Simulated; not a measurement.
Input of the run:

```
crystal:
  lattice:
    - [3.6307031539, 0.0, 0.0]
    - [0.0, 3.6307031539, 0.0]
    - [0.0, 0.0, 6.4792700937]
  atoms:
    - { symbol: Zn, position: [0.5, 0.0, 0.7204123886] }
    - { symbol: Zn, position: [0.0, 0.5, 0.2795876114] }
    - { symbol: Cu, position: [0.5, 0.5, 0.0] }
    - { symbol: Cu, position: [0.0, 0.0, 0.0] }
    - { symbol: Pd, position: [0.5, 0.0, 0.3283351128] }
    - { symbol: Pd, position: [0.0, 0.5, 0.6716648872] }
basis:
  ecutwfc: 420
kpoints:
  mp_grid: { grid: [10, 10, 6] }
  band_path:
    path:
      - [[0.0, 0.0, 0.0], [0.0, 0.5, 0.0], [0.5, 0.5, 0.0], [0.0, 0.0, 0.0], [0.0, 0.0, 0.5], [0.0, 0.5, 0.5], [0.5, 0.5, 0.5], [0.0, 0.0, 0.5]]
      - [[0.0, 0.5, 0.0], [0.0, 0.5, 0.5]]
      - [[0.5, 0.5, 0.0], [0.5, 0.5, 0.5]]
    npoints: 14
hamiltonian:
  xc: pbe
scf:
  occupations: { method: gaussian, width: 0.1 }
  n_extra_bands: 15
output:
  forces: true
  stress: true
  eigenvalues: true
  populations: true
  dos: { projected: true, de: 0.02, nscf_kmesh: { grid: [12, 12, 8] } }
  bader: true
  write_density: true
  write_potential: true
  elf: true
  volumetric_format: npy
```

Launched with:
```bash
dft run input.yaml --threads 1 --pin off --max-ram 2560MiB --backend cpu --events-out ev --progress --plain --runs-dir out
```

What does the calculation give for the electronic structure? The path is Γ–X–M–Γ–Z–R–A–Z|X–R|M–A.

A metal: 2 bands cross the Fermi level along this path. Bands cross the Fermi level on Γ–X, X–M, M–Γ, Z–R and A–Z, and not on Γ–Z, R–A, X–R and M–A. At R the nearest levels lie 0.85 eV below and 4.43 eV above the Fermi level. The density of states at the Fermi level is about 2.3 per eV and cell (mean within 0.25 eV), or 0.39 per atom.

The structure is an invented one, so it need not be a known or stable phase.

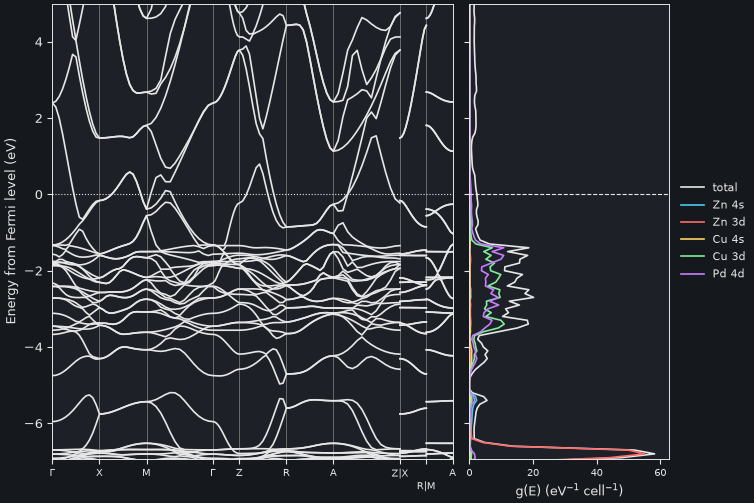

Band structure and density of states. Energies are counted from the Fermi level. The partial curves are projected on Löwdin-orthogonalised atomic shells; they sum to less than the total at higher energies, where shells without a projector contribute.

Time and hardware: the PBE single point behind this (6 atoms in its input) took 1.8 min of wall time on one thread of Arm Neoverse V2, with a peak memory of 0.72 GiB. The host was shared with other jobs. The program was a development build.
